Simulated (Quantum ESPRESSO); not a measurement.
Zn₅B₃: fields calculation (part 1 of 2)

Zn₅B₃ (8 atoms in the cell), computed with Kohn-Sham DFT of a periodic cell, PBE with D3(BJ) two-body, GBRV 1.5 PBEsol, no spin polarisation (Quantum ESPRESSO 7.5).

The structure was made by swapping elements on the sites of another compound; it need not be a known phase.

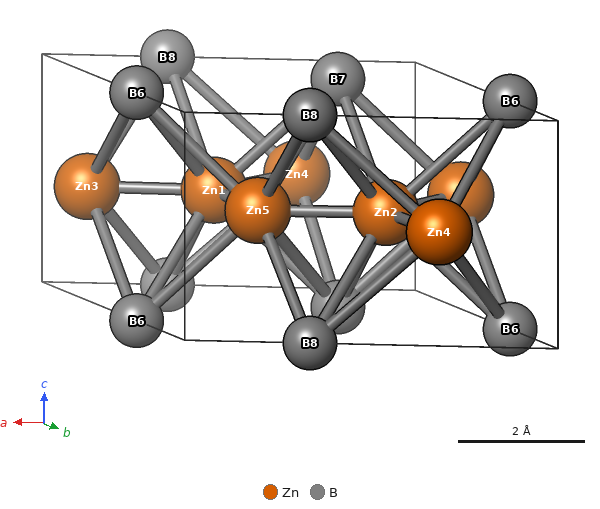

The structure as given in the input (ball-and-stick view of the cell of the calculation, seen at an oblique angle; atoms are numbered from 1 in the order of the input). An atom can appear more than once, as a periodic image.

Results in brief:

```json
{"quantity": "outcome", "value": "converged"}
{"quantity": "space group (tolerance 0.01 Å)", "value": "P-62m (189)"}
{"quantity": "electrons treated", "value": "109"}
{"quantity": "free energy", "value": "−31656.0289 eV"}
{"quantity": "Fermi energy", "value": "10.013 eV"}
{"quantity": "gap on the k-point mesh", "value": "none (metallic)"}
{"quantity": "pressure", "value": "10.29 GPa"}
{"quantity": "largest force (length of the vector)", "value": "5.320 eV/Å"}
{"quantity": "hardware", "value": "1 thread of Intel Xeon @ 2.50GHz (Skylake/Cascade Lake), 16 GiB of memory available, shared host"}
{"quantity": "wall time", "value": "2.4 min"}
{"quantity": "peak memory", "value": "0.45 GiB"}
```

Further notes kept with the run: potentials made for another functional. Points of doubt noted for this run: potentials made for another functional.

Input:
```
&CONTROL
  calculation = 'scf'
  prefix = 'pwscf'
  outdir = './tmp'
  pseudo_dir = './pseudo'
  tprnfor = .true.
  tstress = .true.
  disk_io = 'low'
/
&SYSTEM
  ibrav = 0
  nat = 8
  ntyp = 2
  ecutwfc = 45
  ecutrho = 360
  nbnd = 70
  input_dft = 'pbe'
  occupations = 'smearing'
  smearing = 'mv'
  degauss = 0.00367493
  vdw_corr = 'grimme-d3'
  dftd3_version = 4
  dftd3_threebody = .false.
/
&ELECTRONS
  conv_thr = 1.6d-09
  electron_maxstep = 120
  mixing_beta = 0.5
/
ATOMIC_SPECIES
Zn    65.3800 zn_pbesol_v1.uspp.F.UPF
B     10.8100 b_pbesol_v1.4.uspp.F.UPF
CELL_PARAMETERS angstrom
   6.0118244200    0.0000000000    0.0000000000
  -3.0059122100    5.2063926700    0.0000000000
   0.0000000000    0.0000000000    3.6881639100
ATOMIC_POSITIONS crystal
Zn     0.6666666700    0.3333333300    0.5000000000
Zn     0.3333333300    0.6666666700    0.5000000000
Zn     0.0000000000    0.3177340000    0.5000000000
Zn     0.3177340000    0.0000000000    0.5000000000
Zn     0.6822660000    0.6822660000    0.5000000000
B      0.0000000000    0.6640669700    0.0000000000
B      0.3359330300    0.3359330300    0.0000000000
B      0.6640669700    0.0000000000    0.0000000000
K_POINTS automatic
5 5 7 0 0 0
```

File pp_density.in:
```
&INPUTPP
  prefix = 'pwscf'
  outdir = './tmp'
  filplot = 'density.dat'
  plot_num = 0
/
&PLOT
  nfile = 1
  filepp(1) = 'density.dat'
  iflag = 3
  output_format = 6
  fileout = 'density.cube'
/
```

File pp_potential.in:
```
&INPUTPP
  prefix = 'pwscf'
  outdir = './tmp'
  filplot = 'potential.dat'
  plot_num = 11
/
&PLOT
  nfile = 1
  filepp(1) = 'potential.dat'
  iflag = 3
  output_format = 6
  fileout = 'potential.cube'
/
```

File pp_potential_ks.in:
```
&INPUTPP
  prefix = 'pwscf'
  outdir = './tmp'
  filplot = 'potential_ks.dat'
  plot_num = 1
/
&PLOT
  nfile = 1
  filepp(1) = 'potential_ks.dat'
  iflag = 3
  output_format = 6
  fileout = 'potential_ks.cube'
/
```

Run as:
```bash
OMP_NUM_THREADS=1 pw.x -in pw.in > pw.out
OMP_NUM_THREADS=1 pp.x -in pp_density.in > pp_density.out
OMP_NUM_THREADS=1 pp.x -in pp_potential.in > pp_potential.out
OMP_NUM_THREADS=1 pp.x -in pp_potential_ks.in > pp_potential_ks.out
```

Output:
```
This program is part of the open-source Quantum ESPRESSO suite
     for quantum simulation of materials; please cite
         "P. Giannozzi et al., J. Phys.:Condens. Matter 21 395502 (2009);
         "P. Giannozzi et al., J. Phys.:Condens. Matter 29 465901 (2017);
         "P. Giannozzi et al., J. Chem. Phys. 152 154105 (2020);
          URL
     in publications or presentations arising from this work. More details at

     IMPORTANT: XC functional enforced from input :
     Exchange-correlation= PBE
                           (   1   4   3   4   0   0   0)
     Any further DFT definition will be discarded
     Please, verify this is what you really want

     Message from routine setup:
     using ibrav=0 with symmetry is DISCOURAGED, use correct ibrav instead

     G-vector sticks info
     --------------------
     sticks:   dense  smooth     PW     G-vecs:    dense   smooth      PW
     Sum        3205    1615    463                89791    31859    4907

     Using Slab Decomposition

     bravais-lattice index     =            0
     lattice parameter (alat)  =      11.3607  a.u.
     unit-cell volume          =     779.0225 (a.u.)^3
     number of atoms/cell      =            8
     number of atomic types    =            2
     number of electrons       =       109.00
     number of Kohn-Sham states=           70
     kinetic-energy cutoff     =      45.0000  Ry
     charge density cutoff     =     360.0000  Ry
     scf convergence threshold =      1.6E-09
     mixing beta               =       0.5000
     number of iterations used =            8  plain     mixing
     Exchange-correlation= PBE
                           (   1   4   3   4   0   0   0)

     celldm(1)=  11.360702  celldm(2)=   0.000000  celldm(3)=   0.000000
     celldm(4)=   0.000000  celldm(5)=   0.000000  celldm(6)=   0.000000

     crystal axes: (cart. coord. in units of alat)
               a(1) = (   1.000000   0.000000   0.000000 )
               a(2) = (  -0.500000   0.866025   0.000000 )
               a(3) = (   0.000000   0.000000   0.613485 )

     reciprocal axes: (cart. coord. in units 2 pi/alat)
               b(1) = (  1.000000  0.577350 -0.000000 )
               b(2) = (  0.000000  1.154701  0.000000 )
               b(3) = (  0.000000 -0.000000  1.630032 )

     PseudoPot. # 1 for Zn read from file:
     zn_pbesol_v1.uspp.F.UPF
     Pseudo is Ultrasoft, Zval = 20.0
     Generated by new atomic code, or converted to UPF format
     Using radial grid of  943 points,  6 beta functions with:
                l(1) =   0
                l(2) =   0
                l(3) =   1
                l(4) =   1
                l(5) =   2
                l(6) =   2
     Q(r) pseudized with  8 coefficients,  rinner =    1.100   1.100   1.100
                                                       1.100   1.100

     PseudoPot. # 2 for B  read from file:
     b_pbesol_v1.4.uspp.F.UPF
     Pseudo is Ultrasoft + core correction, Zval =  3.0
     Generated by new atomic code, or converted to UPF format
     Using radial grid of  781 points,  4 beta functions with:
                l(1) =   0
                l(2) =   0
                l(3) =   1
                l(4) =   1
     Q(r) pseudized with  8 coefficients,  rinner =    1.100   1.100   1.100

     atomic species   valence    mass     pseudopotential
     Zn               20.00    65.38000     Zn( 1.00)
     B                 3.00    10.81000     B ( 1.00)

     12 Sym. Ops. (no inversion) found

   Cartesian axes

     site n.     atom                  positions (alat units)
         1        Zn     tau(   1) = (   0.5000000   0.2886751   0.3067425  )
         2        Zn     tau(   2) = (  -0.0000000   0.5773503   0.3067425  )
         3        Zn     tau(   3) = (  -0.1588670   0.2751657   0.3067425  )
         4        Zn     tau(   4) = (   0.3177340   0.0000000   0.3067425  )
         5        Zn     tau(   5) = (   0.3411330   0.5908597   0.3067425  )
         6        B      tau(   6) = (  -0.3320335   0.5750989   0.0000000  )
         7        B      tau(   7) = (   0.1679665   0.2909265   0.0000000  )
         8        B      tau(   8) = (   0.6640670   0.0000000   0.0000000  )

     --------------------------------------------
     DFT-D3 Dispersion Correction (no 3-body):
     --------------------------------------------
       Reference C6 values for interpolation:

         atom   Coordination number   C6
         B          0.000           214.36
         B          0.971           150.74
         B          1.944           106.23
         B          2.913            62.89
         B          4.586            56.06
         Zn         0.000           681.04
         Zn         1.942           306.91

       Values used:

         atom   Coordination number  R0_AB[au]  C6      C8
         Zn         4.575            3.053    306.91  23930.67
         Zn         4.575            3.053    306.91  23930.67
         Zn         3.781            3.053    306.91  23930.67
         Zn         3.781            3.053    306.91  23930.67
         Zn         3.781            3.053    306.91  23930.67
         B          1.990            3.039    105.23   4193.22
         B          1.990            3.039    105.23   4193.22
         B          1.990            3.039    105.23   4193.22

         Molecular C6 ( Ry / a.u.^6 ) =     14002.64

     number of k points=    20  Marzari-Vanderbilt smearing, width (Ry)=  0.0037
                       cart. coord. in units 2pi/alat
        k(    1) = (   0.0000000   0.0000000   0.0000000), wk =   0.0114286
        k(    2) = (   0.0000000   0.0000000   0.2328617), wk =   0.0228571
        k(    3) = (   0.0000000   0.0000000   0.4657234), wk =   0.0228571
        k(    4) = (   0.0000000   0.0000000   0.6985851), wk =   0.0228571
        k(    5) = (   0.0000000   0.2309401   0.0000000), wk =   0.0685714
        k(    6) = (   0.0000000   0.2309401   0.2328617), wk =   0.1371429
        k(    7) = (   0.0000000   0.2309401   0.4657234), wk =   0.1371429
        k(    8) = (   0.0000000   0.2309401   0.6985851), wk =   0.1371429
        k(    9) = (   0.0000000   0.4618802   0.0000000), wk =   0.0685714
        k(   10) = (   0.0000000   0.4618802   0.2328617), wk =   0.1371429
        k(   11) = (   0.0000000   0.4618802   0.4657234), wk =   0.1371429
        k(   12) = (   0.0000000   0.4618802   0.6985851), wk =   0.1371429
        k(   13) = (   0.2000000   0.3464102   0.0000000), wk =   0.0685714
        k(   14) = (   0.2000000   0.3464102   0.2328617), wk =   0.1371429
        k(   15) = (   0.2000000   0.3464102   0.4657234), wk =   0.1371429
        k(   16) = (   0.2000000   0.3464102   0.6985851), wk =   0.1371429
        k(   17) = (   0.2000000   0.5773503   0.0000000), wk =   0.0685714
        k(   18) = (   0.2000000   0.5773503   0.2328617), wk =   0.1371429
        k(   19) = (   0.2000000   0.5773503   0.4657234), wk =   0.1371429
        k(   20) = (   0.2000000   0.5773503   0.6985851), wk =   0.1371429

     Dense  grid:    89791 G-vectors     FFT dimensions: (  72,  72,  45)

     Smooth grid:    31859 G-vectors     FFT dimensions: (  50,  50,  30)

     Initial potential from superposition of free atoms

     starting charge     108.9985, renormalised to     109.0000
     Starting wfcs are   77 randomized atomic wfcs

     Self-consistent Calculation

     iteration #  1     ecut=    45.00 Ry     beta= 0.50
     Davidson diagonalization with overlap
     ethr =  1.00E-02,  avg # of iterations =  3.7

     Threshold (ethr) on eigenvalues was too large:
     Diagonalizing with lowered threshold

     Davidson diagonalization with overlap
     ethr =  2.98E-04,  avg # of iterations =  3.4

     total energy              =   -2326.55236764 Ry
     estimated scf accuracy    <       0.32377424 Ry

     iteration #  2     ecut=    45.00 Ry     beta= 0.50
     Davidson diagonalization with overlap
     ethr =  2.97E-04,  avg # of iterations =  3.0

     total energy              =   -2326.64257783 Ry
     estimated scf accuracy    <       0.19006318 Ry

     iteration #  3     ecut=    45.00 Ry     beta= 0.50
     Davidson diagonalization with overlap
     ethr =  1.74E-04,  avg # of iterations =  2.3

     total energy              =   -2326.67481824 Ry
     estimated scf accuracy    <       0.00463085 Ry

     iteration #  4     ecut=    45.00 Ry     beta= 0.50
     Davidson diagonalization with overlap
     ethr =  4.25E-06,  avg # of iterations =  4.8

     total energy              =   -2326.67499440 Ry
     estimated scf accuracy    <       0.00110319 Ry

     iteration #  5     ecut=    45.00 Ry     beta= 0.50
     Davidson diagonalization with overlap
     ethr =  1.01E-06,  avg # of iterations =  2.4

     total energy              =   -2326.67517228 Ry
     estimated scf accuracy    <       0.00019156 Ry

     iteration #  6     ecut=    45.00 Ry     beta= 0.50
     Davidson diagonalization with overlap
     ethr =  1.76E-07,  avg # of iterations =  2.0

     total energy              =   -2326.67520940 Ry
     estimated scf accuracy    <       0.00001030 Ry

     iteration #  7     ecut=    45.00 Ry     beta= 0.50
     Davidson diagonalization with overlap
     ethr =  9.45E-09,  avg # of iterations =  2.0

     total energy              =   -2326.67521132 Ry
     estimated scf accuracy    <       0.00000126 Ry

     iteration #  8     ecut=    45.00 Ry     beta= 0.50
     Davidson diagonalization with overlap
     ethr =  1.16E-09,  avg # of iterations =  2.0

     total energy              =   -2326.67521143 Ry
     estimated scf accuracy    <       0.00000007 Ry

     iteration #  9     ecut=    45.00 Ry     beta= 0.50
     Davidson diagonalization with overlap
     ethr =  6.00E-11,  avg # of iterations =  2.0

     total energy              =   -2326.67521144 Ry
     estimated scf accuracy    <       0.00000002 Ry

     iteration # 10     ecut=    45.00 Ry     beta= 0.50
     Davidson diagonalization with overlap
     ethr =  1.79E-11,  avg # of iterations =  2.0

     total energy              =   -2326.67521144 Ry
     estimated scf accuracy    <          8.2E-09 Ry

     iteration # 11     ecut=    45.00 Ry     beta= 0.50
     Davidson diagonalization with overlap
     ethr =  7.51E-12,  avg # of iterations =  2.4

     End of self-consistent calculation

          k = 0.0000 0.0000 0.0000 (  3927 PWs)   bands (ev):

  -116.7464-116.7435-116.3836-116.3836-116.3807 -71.1723 -71.1723 -71.1366
   -71.1366 -70.9325 -70.9307 -70.7844 -70.7319 -70.7319 -70.7023 -70.6820
   -70.6820 -70.6019 -70.6019 -70.6004  -0.7446   0.5374   0.5374   1.2843
     1.3303   1.3303   1.3856   1.4324   1.4324   1.8490   1.8490   2.0779
     2.0779   2.3410   2.3462   2.4713   2.5134   2.5840   2.5840   2.7971
     2.7971   2.8746   3.0496   3.0496   3.3850   3.3850   3.9655   3.9655
     5.2780   5.5871   5.5871   6.8916   8.7774  10.8041  11.9662  11.9662
    12.4263  12.4263  14.1039  14.1039  14.8473  15.1187  15.1187  15.7906
    16.4372  16.7688  16.7688  17.1029  17.1029  17.9382

          k = 0.0000 0.0000 0.2329 (  3957 PWs)   bands (ev):

  -116.7464-116.7435-116.3837-116.3836-116.3808 -71.1723 -71.1723 -71.1366
   -71.1366 -70.9325 -70.9308 -70.7843 -70.7320 -70.7320 -70.7024 -70.6820
   -70.6820 -70.6021 -70.6021 -70.6004  -0.5695   0.5489   0.5489   1.2863
     1.3320   1.3320   1.3642   1.3642   1.4186   1.8226   1.8226   2.0887
     2.0887   2.2793   2.3429   2.4430   2.6039   2.6224   2.6224   2.7862
     2.7862   2.8985   3.0418   3.0418   3.4123   3.4123   4.1967   4.1967
     5.4842   5.7872   5.7872   6.8650   7.4961  10.7284  10.7284  12.3202
    12.5099  12.5099  13.0296  13.2384  13.2384  14.5779  15.5113  15.5113
    17.3071  17.3071  17.9267  18.1603  18.1603  18.2743

          k = 0.0000 0.0000 0.4657 (  3957 PWs)   bands (ev):

  -116.7464-116.7436-116.3837-116.3837-116.3807 -71.1723 -71.1723 -71.1366
   -71.1366 -70.9325 -70.9309 -70.7844 -70.7320 -70.7320 -70.7024 -70.6820
   -70.6820 -70.6021 -70.6021 -70.6004  -0.1091   0.5770   0.5770   1.2271
     1.2271   1.2908   1.3396   1.3396   1.5610   1.7727   1.7727   2.1090
     2.1090   2.1989   2.3449   2.3921   2.6980   2.6980   2.7331   2.7663
     2.7663   2.9470   3.0268   3.0268   3.4408   3.4408   4.8633   4.8633
     5.0966   6.1157   6.3864   6.3864   7.9489   8.9878   8.9878  10.7813
    11.0511  11.0511  12.4838  12.7208  12.7208  14.2190  16.8944  16.8944
    18.1973  18.2184  18.2184  19.0651  19.1843  19.1843

          k = 0.0000 0.0000 0.6986 (  3945 PWs)   bands (ev):

  -116.7464-116.7435-116.3836-116.3836-116.3808 -71.1723 -71.1723 -71.1366
   -71.1366 -70.9325 -70.9307 -70.7845 -70.7320 -70.7320 -70.7023 -70.6821
   -70.6821 -70.6020 -70.6020 -70.6005   0.3371   0.6032   0.6032   1.1302
     1.1302   1.2945   1.3445   1.3445   1.7379   1.7379   1.9748   2.1232
     2.1232   2.1543   2.3511   2.4069   2.7245   2.7245   2.7803   2.7803
     2.8130   2.9603   3.0147   3.0147   3.4526   3.4526   3.4660   5.8490
     5.8490   6.9909   6.9909   7.1559   7.8835   7.8835   8.8846   9.0616
     9.1504   9.1504  10.6625  12.9053  12.9053  15.3804  17.4439  17.6478
    17.6478  19.1192  19.1192  19.5219  19.5975  19.5976

          k = 0.0000 0.2309 0.0000 (  3971 PWs)   bands (ev):

  -116.7462-116.7438-116.3837-116.3834-116.3810 -71.1720 -71.1695 -71.1400
   -71.1369 -70.9325 -70.9309 -70.7804 -70.7379 -70.7318 -70.6989 -70.6831
   -70.6823 -70.6020 -70.6019 -70.6006  -0.5467   0.5744   0.6111   1.2291
     1.2348   1.2802   1.4113   1.4640   1.4670   1.8033   1.8247   2.0745
     2.1249   2.3192   2.3461   2.3838   2.4763   2.5948   2.6481   2.7758
     2.8212   2.8588   3.0076   3.0209   3.0491   3.2372   3.4377   3.6845
     5.1390   6.0828   6.6887   7.9031   9.0311  10.4817  11.6508  11.8307
    11.8709  11.9817  13.3657  13.6075  14.8319  15.3505  15.6789  15.7023
    16.0848  16.6101  16.6734  17.4283  18.2538  18.4306

          k = 0.0000 0.2309 0.2329 (  3972 PWs)   bands (ev):
```
